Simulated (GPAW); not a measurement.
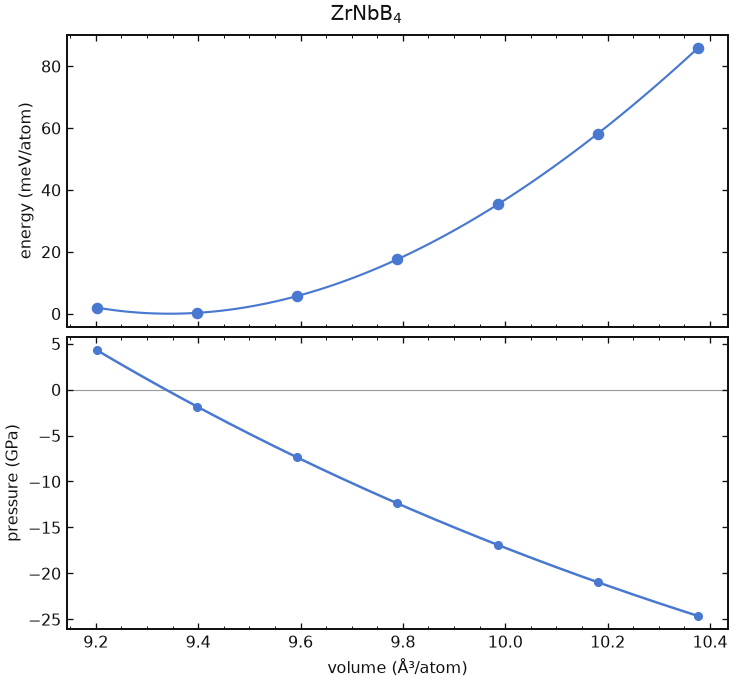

Plotted: energy and pressure against volume for ZrNbB₄, space group P6/mmm (No. 191).

Structure:
```yaml
crystal:
  lattice:
    - [3.13844, 0.00000, 0.00000]
    - [-1.56922, 2.71797, 0.00000]
    - [0.00000, 0.00000, 6.88573]
  atoms:
    - { symbol: Nb, position: [0.00000, 0.00000, 0.00000] }
    - { symbol: Zr, position: [0.00000, 0.00000, 0.50000] }
    - { symbol: B, position: [0.66667, 0.33333, 0.24261] }
    - { symbol: B, position: [0.66667, 0.33333, 0.75739] }
    - { symbol: B, position: [0.33333, 0.66667, 0.24261] }
    - { symbol: B, position: [0.33333, 0.66667, 0.75739] }
```

Method: PAW DFT in plane waves, on a grid or in atomic orbitals, no spin polarisation; energies at scaled volumes of the given cell, shape and fractions fixed, counted from the fit's minimum, third-order Birch-Murnaghan fit (GPAW 26.7.0). Level: LDA.

k mesh 7×7×3; occupations Fermi–Dirac; smearing width 0.05 eV; potentials GPAW PAW data sets (gpaw data 1.2.1); wave cutoff 800 eV; program settings basis pw.

How stiff is the solid, and where is its volume at rest?

A third-order Birch–Murnaghan fit gives V0 = 9.34 Å³/atom, B0 = 287 GPa and B′ = 4.0.

How does the pressure vary with volume?

It falls from 4.29 GPa at volume 9.20 Å³/atom to −24.64 GPa at 10.38 Å³/atom, and changes sign near 9.34 Å³/atom.

Limits of the calculation: shape and atomic fractions are frozen while scaling, which makes layered, chain and framework solids too stiff.

The LDA equation of state behind this (6 atoms in its input) took 4.1 min (wall time) on one thread of Arm Neoverse V2. The host was shared with other jobs.
